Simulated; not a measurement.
# Bands of SrTiO₃ along high-symmetry lines

Tausonite (SrTiO₃) (space group Pm3̄m, No. 221), a = 3.905 Å. The bands below were taken from a PBE calculation by the program (a plane-wave cutoff of 420 eV and 6 × 6 × 6 k-points). Dots are the computed points. Zero is the top of the valence band.

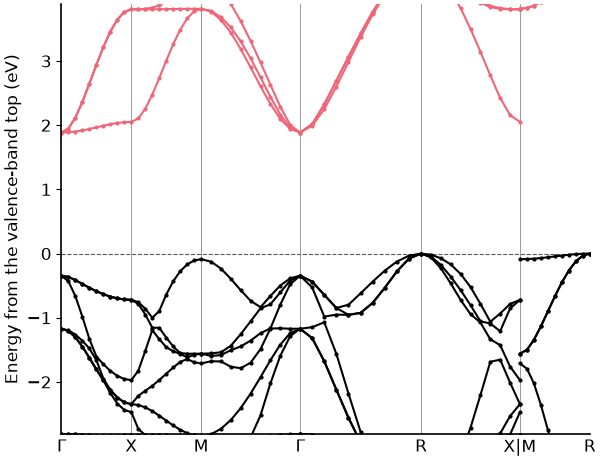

## Exercises

1. Where on the path does the valence band peak?
2. Where is the bottom of the conduction band?
3. Is the gap on this path direct, and how large is it?

## Answers

1. At R.
2. At Γ.
3. Indirect, 1.89 eV; the smallest vertical gap is 2.23 eV.

PBE as a rule gives too small a gap, so the measured one is probably larger.

Run time: 28 s on 4 threads of Arm Neoverse N1, shared host (SCF, optical response and bands, PBE, SrTiO3, 5 atoms, k-mesh 6×6×6, cutoff 420 eV, dense mesh 8×8×8).
